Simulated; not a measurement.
# C2H12BNSi2: a spread of methods and bases, part 2 of 2

Gaussian basis; the settings change from run to run.

### 8 B97M-V/aug-cc-pVDZ

This run has multiplicity 3, high accuracy.

in.yaml reads:

```yaml
crystal:
  periodic: [false, false, false]
  atoms:
    - {symbol: B, position_ang: [-0.257181, -1.674680, -0.136826]}
    - {symbol: N, position_ang: [0.203704, -0.392022, 0.203491]}
    - {symbol: Si, position_ang: [1.724127, 0.135907, -0.509767]}
    - {symbol: C, position_ang: [1.522375, 0.520880, -2.319153]}
    - {symbol: Si, position_ang: [-0.655813, 0.712005, 1.265004]}
    - {symbol: C, position_ang: [-2.340077, 0.081464, 1.734378]}
    - {symbol: H, position_ang: [-1.295258, -2.095918, 0.289445]}
    - {symbol: H, position_ang: [0.404551, -2.359213, -0.872948]}
    - {symbol: H, position_ang: [2.750651, -0.917700, -0.306359]}
    - {symbol: H, position_ang: [2.137438, 1.358957, 0.234022]}
    - {symbol: H, position_ang: [1.200196, -0.367910, -2.866745]}
    - {symbol: H, position_ang: [2.467465, 0.862778, -2.748974]}
    - {symbol: H, position_ang: [0.776095, 1.305095, -2.466568]}
    - {symbol: H, position_ang: [0.169420, 0.941338, 2.482389]}
    - {symbol: H, position_ang: [-0.770308, 2.017677, 0.555866]}
    - {symbol: H, position_ang: [-2.834104, 0.825337, 2.365569]}
    - {symbol: H, position_ang: [-2.277157, -0.853273, 2.294427]}
    - {symbol: H, position_ang: [-2.963627, -0.089119, 0.854552]}
basis:
  gaussian: {orbitals: aug-cc-pVDZ}
magnetization: {spin_polarized: true, initial_magnetization: 2}
hamiltonian: {xc: {name: B97M-V}}
accuracy: high
output: {forces: true}
```

Launch:

```
$ dft run in.yaml --threads 4 --pin off --events-out ev --progress --plain --max-ram 11315MiB
```

Log, cut to the lines that bear on the results:

```text
Functional definition: B97M-V
  name "B97M-V"
  cite "Mardirossian & Head-Gordon, J. Chem. Phys. 142, 074111 (2015) doi:10.1063/1.4907719"
  cite "Becke, J. Chem. Phys. 107, 8554 (1997) doi:10.1063/1.475007"
  cite "Vydrov & Van Voorhis, J. Chem. Phys. 133, 244103 (2010) doi:10.1063/1.3521275"
  # Of w^i u^j: cxij and so on, Table III.
[...]
  gx(w, u) = cx00 + cx01*u + cx02*u^2 + (cx10 + cx11*u)*w
  gss(w, u) = css00 + css02*u^2 + css10*w + (css32*w^3 + css42*w^4)*u^2
  gos(w, u) = cos00 + cos01*u + cos03*u^3 + cos10*w + cos32*w^3*u^2
[...]
      + integral(e_c_pw_mod_opposite_spin*gos(b97_w_opposite, b97_u_opposite)) + vv10(b, c)
5054 factors; integrals over basis functions are off by at most 3.7e-9 eV
[...]
mean field -20184.31769902 eV, -741.7599940170 hartree, gradient 5.3e-8 eV, S^2 2.006758; 6 other end points of the search recorded, 0 dependent functions left out
[...]
Atom 8 at     2.750651    -0.917700    -0.306359 Å, force     0.092379    -0.327579    -0.005434 eV/Å
Atom 9 at     2.137438     1.358957     0.234022 Å, force    -0.015259     0.131131     0.072512 eV/Å
Atom 10 at     1.200196    -0.367910    -2.866745 Å, force    -0.031181    -0.015971     0.022354 eV/Å
Atom 11 at     2.467465     0.862778    -2.748974 Å, force     0.113549     0.001800     0.169923 eV/Å
Atom 12 at     0.776095     1.305095    -2.466568 Å, force    -0.036314     0.016063     0.031411 eV/Å
Atom 13 at     0.169420     0.941338     2.482389 Å, force     0.375911    -0.065031     0.122176 eV/Å
Atom 14 at    -0.770308     2.017677     0.555866 Å, force     0.077234     0.242251    -0.034495 eV/Å
Atom 15 at    -2.834104     0.825337     2.365569 Å, force    -0.022676     0.026131     0.014520 eV/Å
Atom 16 at    -2.277157    -0.853273     2.294427 Å, force     0.021525    -0.046154     0.008473 eV/Å
Atom 17 at    -2.963627    -0.089119     0.854552 Å, force     0.007215    -0.003529    -0.034328 eV/Å
Dipole moment:     0.099436     0.785115    -0.006819 e Å
```

It took 7.3 min on 4 threads of Arm Neoverse V1, shared host; peak memory 3.8 GiB.

Largest force 3.918 eV/Å, dipole 3.80 D, ⟨S²⟩ 2.007.

### 9 B2PLYP/def2-TZVPD

This run has atoms shaken by 0.08 Å, high accuracy.

in.yaml reads:

```yaml
crystal:
  periodic: [false, false, false]
  atoms:
    - {symbol: B, position_ang: [-0.250432, -1.832553, -0.096242]}
    - {symbol: N, position_ang: [0.181659, -0.371703, 0.265210]}
    - {symbol: Si, position_ang: [1.709310, 0.182269, -0.424401]}
    - {symbol: C, position_ang: [1.537966, 0.348919, -2.317576]}
    - {symbol: Si, position_ang: [-0.646172, 0.553507, 1.206386]}
    - {symbol: C, position_ang: [-2.324019, 0.175233, 1.678437]}
    - {symbol: H, position_ang: [-1.168803, -2.049615, 0.188742]}
    - {symbol: H, position_ang: [0.345193, -2.389308, -0.958725]}
    - {symbol: H, position_ang: [2.766138, -0.881559, -0.322442]}
    - {symbol: H, position_ang: [2.279858, 1.372850, 0.279031]}
    - {symbol: H, position_ang: [1.136349, -0.312196, -2.712342]}
    - {symbol: H, position_ang: [2.582213, 0.964600, -2.844628]}
    - {symbol: H, position_ang: [0.758618, 1.371696, -2.412108]}
    - {symbol: H, position_ang: [0.248677, 0.943439, 2.640390]}
    - {symbol: H, position_ang: [-0.808181, 2.140329, 0.556535]}
    - {symbol: H, position_ang: [-2.835285, 0.817926, 2.368324]}
    - {symbol: H, position_ang: [-2.419518, -0.843123, 2.318888]}
    - {symbol: H, position_ang: [-2.931757, -0.144487, 0.737916]}
basis:
  gaussian: {orbitals: def2-TZVPD}
hamiltonian: {xc: {name: B2PLYP}}
accuracy: high
output: {forces: true}
```

Same command.

Log, cut to the lines that bear on the results:

```text
Functional definition: B2PLYP
  name "B2PLYP"
  cite "Grimme, J. Chem. Phys. 124, 034108 (2006) doi:10.1063/1.2148954"
  cite "Becke, Phys. Rev. A 38, 3098 (1988) doi:10.1103/PhysRevA.38.3098"
  cite "Lee, Yang & Parr, Phys. Rev. B 37, 785 (1988) doi:10.1103/PhysRevB.37.785"
[...]
5864 factors; integrals over basis functions are off by at most 5.4e-9 eV
[...]
mean field -20171.36055013 eV, -741.2838275781 hartree, gradient 3.0e-8 eV, S^2 0.000000; 0 other end points of the search recorded, 0 dependent functions left out
14 core orbitals not correlated: weight in the atoms' cores, before any rotation towards them, 1.000 or more for the frozen orbitals, at most 0.000 for the correlated occupied ones
reference -20171.36059002 eV, -741.2838290439 hartree; 18, 18 occupied and 310, 310 virtual orbitals, 5864 factors
second order -30.07259476 eV of doubles, -0.00000000 eV of singles
[...]
Atom 8 at     2.766138    -0.881559    -0.322442 Å, force    -0.391517     0.094262     0.435881 eV/Å
Atom 9 at     2.279858     1.372850     0.279031 Å, force    -0.514761    -0.145106    -0.238348 eV/Å
Atom 10 at     1.136349    -0.312196    -2.712342 Å, force    -6.052729   -11.164772    -7.197040 eV/Å
Atom 11 at     2.582213     0.964600    -2.844628 Å, force    -3.080404    -2.633562     1.455558 eV/Å
Atom 12 at     0.758618     1.371696    -2.412108 Å, force     1.827528    -2.904861     0.140660 eV/Å
Atom 13 at     0.248677     0.943439     2.640390 Å, force    -1.249076    -0.716574    -2.011282 eV/Å
Atom 14 at    -0.808181     2.140329     0.556535 Å, force     0.412886    -2.247562     0.628961 eV/Å
Atom 15 at    -2.835285     0.817926     2.368324 Å, force    -0.224059     0.951732    -0.297079 eV/Å
Atom 16 at    -2.419518    -0.843123     2.318888 Å, force     0.631236     1.862475    -1.386140 eV/Å
Atom 17 at    -2.931757    -0.144487     0.737916 Å, force     0.630378     1.075888     1.578943 eV/Å
Dipole moment:    -0.163204    -0.335085    -0.180004 e Å
```

It took 2.7 min on 4 threads of Arm Neoverse V1, shared host; peak memory 4.3 GiB.

Largest force 19.629 eV/Å, dipole 1.99 D.

### 10 wB97X-V/cc-pVTZ-DK

Set apart from the defaults: charge -1, multiplicity 2, atoms shaken by 0.08 Å, high accuracy.

in.yaml reads:

```yaml
crystal:
  periodic: [false, false, false]
  atoms:
    - {symbol: B, position_ang: [-0.306054, -1.662295, -0.111088]}
    - {symbol: N, position_ang: [0.196983, -0.405877, 0.122566]}
    - {symbol: Si, position_ang: [1.699856, 0.180989, -0.266407]}
    - {symbol: C, position_ang: [1.517217, 0.454344, -2.476345]}
    - {symbol: Si, position_ang: [-0.630523, 0.767313, 1.291112]}
    - {symbol: C, position_ang: [-2.343137, 0.148184, 1.752881]}
    - {symbol: H, position_ang: [-1.335962, -2.052702, 0.365754]}
    - {symbol: H, position_ang: [0.529735, -2.493753, -0.862541]}
    - {symbol: H, position_ang: [2.757459, -0.942197, -0.371744]}
    - {symbol: H, position_ang: [2.147893, 1.463828, 0.249226]}
    - {symbol: H, position_ang: [1.302100, -0.391983, -2.969904]}
    - {symbol: H, position_ang: [2.451673, 0.839801, -2.910681]}
    - {symbol: H, position_ang: [0.782497, 1.276878, -2.534005]}
    - {symbol: H, position_ang: [0.186969, 0.834513, 2.351583]}
    - {symbol: H, position_ang: [-0.700023, 1.958463, 0.607651]}
    - {symbol: H, position_ang: [-2.643650, 0.816270, 2.298062]}
    - {symbol: H, position_ang: [-2.245952, -0.953468, 2.239930]}
    - {symbol: H, position_ang: [-3.062131, -0.082873, 0.829836]}
basis:
  gaussian: {orbitals: cc-pVTZ-DK}
total_charge: -1
magnetization: {spin_polarized: true, initial_magnetization: 1}
hamiltonian: {xc: {name: wB97X-V}}
accuracy: high
output: {forces: true}
```

The command is unchanged.

Log, cut to the lines that bear on the results:

```text
Functional definition: wB97X-V
  name "wB97X-V"
  cite "Mardirossian & Head-Gordon, Phys. Chem. Chem. Phys. 16, 9904 (2014) doi:10.1039/C3CP54374A"
  cite "Becke, J. Chem. Phys. 107, 8554 (1997) doi:10.1063/1.475007"
  cite "Vydrov & Van Voorhis, J. Chem. Phys. 133, 244103 (2010) doi:10.1063/1.3521275"
[...]
      + integral(e_c_pw_opposite_spin*poly(b97_u_opposite, cos0, cos1)) + vv10(b, c)
6551 factors; integrals over basis functions are off by at most 1.6e-8 eV
766 factors; integrals over basis functions are off by at most 2.2e-9 eV
[...]
mean field -20222.47622340 eV, -743.1622939231 hartree, gradient 5.9e-8 eV, S^2 0.756597; 6 other end points of the search recorded, 0 dependent functions left out
[...]
reference -20222.47622320 eV, -743.1622939160 hartree; 33, 32 occupied and 323, 324 virtual orbitals, 6551 factors
Total energy: -20222.47622320 eV, -743.1622939160 hartree
[...]
Atom 8 at     2.757459    -0.942197    -0.371744 Å, force    -0.124687     0.654044     0.594594 eV/Å
Atom 9 at     2.147893     1.463828     0.249226 Å, force     0.041225     0.704073     0.384363 eV/Å
Atom 10 at     1.302100    -0.391983    -2.969904 Å, force    -1.381493    -3.182872    -1.543939 eV/Å
Atom 11 at     2.451673     0.839801    -2.910681 Å, force     0.068701     0.104069     0.187159 eV/Å
Atom 12 at     0.782497     1.276878    -2.534005 Å, force    -0.085575    -0.541074    -0.380380 eV/Å
Atom 13 at     0.186969     0.834513     2.351583 Å, force     1.895927     0.553364     3.270227 eV/Å
Atom 14 at    -0.700023     1.958463     0.607651 Å, force    -0.227323     2.575265    -0.997430 eV/Å
Atom 15 at    -2.643650     0.816270     2.298062 Å, force    -4.239892     6.921057     6.472528 eV/Å
Atom 16 at    -2.245952    -0.953468     2.239930 Å, force    -0.140732     2.832681    -0.735630 eV/Å
Atom 17 at    -3.062131    -0.082873     0.829836 Å, force     1.677084     0.918555     1.869125 eV/Å
Dipole moment:    -0.283195     1.262888     0.791951 e Å
```

Run time: 5.4 min. Hardware: 4 threads of Arm Neoverse V1, shared host; peak memory 6.2 GiB.

Largest force 12.543 eV/Å, ⟨S²⟩ 0.757.

### 11 The runs in one table

```
              level  charge  multiplicity               geometry  functions  energy (eV)     time
B2GP-PLYP/def2-TZVP       0             1                 shaken        270   -20155.232     24 s
  B3LYP5/def2-TZVPD       0             1                 shaken        342   -20177.536     60 s
   PBE/ANO-RCC-VTZP       0             1                relaxed        356   -20216.944     16 s
   wB97/aug-cc-pVTZ       1             2                 shaken        560   -20180.126    8 min
 revPBE/aug-cc-pVDZ      -1             2  relaxed, point charge        254   -20194.598     49 s
     B97M-V/cc-pVDZ       0             1  relaxed, point charge        152   -20189.493     53 s
 B97M-V/aug-cc-pVDZ       0             3                relaxed        254   -20184.318  7.3 min
  B2PLYP/def2-TZVPD       0             1                 shaken        342   -20179.480  2.7 min
 wB97X-V/cc-pVTZ-DK      -1             2                 shaken        356   -20222.476  5.4 min
```

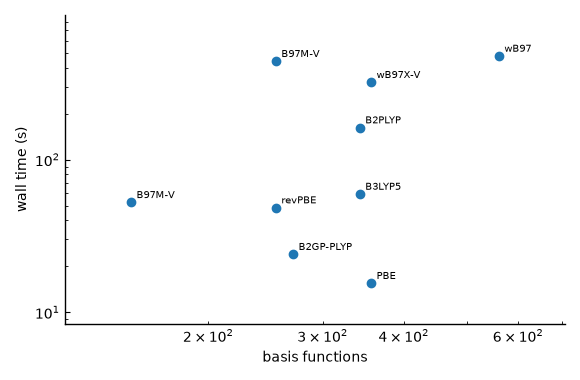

Wall time against the number of basis functions (shared host).

### 12 Results

This closing draws on all 2 parts.

| quantity | value |
| --- | --- |
| runs | 9 |
| quickest | PBE/ANO-RCC-VTZP, 16 s |
| slowest | wB97/aug-cc-pVTZ, 8 min |

**Reading.** The runs differ in state or geometry as well as level, so their energies can't be set against each other. wB97/aug-cc-pVTZ took 31 times as long as PBE/ANO-RCC-VTZP. The jobs differ in tasks and options as well as level. At the PBE0-D4/def2-TZVP geometry and in the same state, the sound runs without point charges leave forces up to 0.31 eV/Å (PBE/ANO-RCC-VTZP), against 73.2 eV/Å where the atoms were moved.
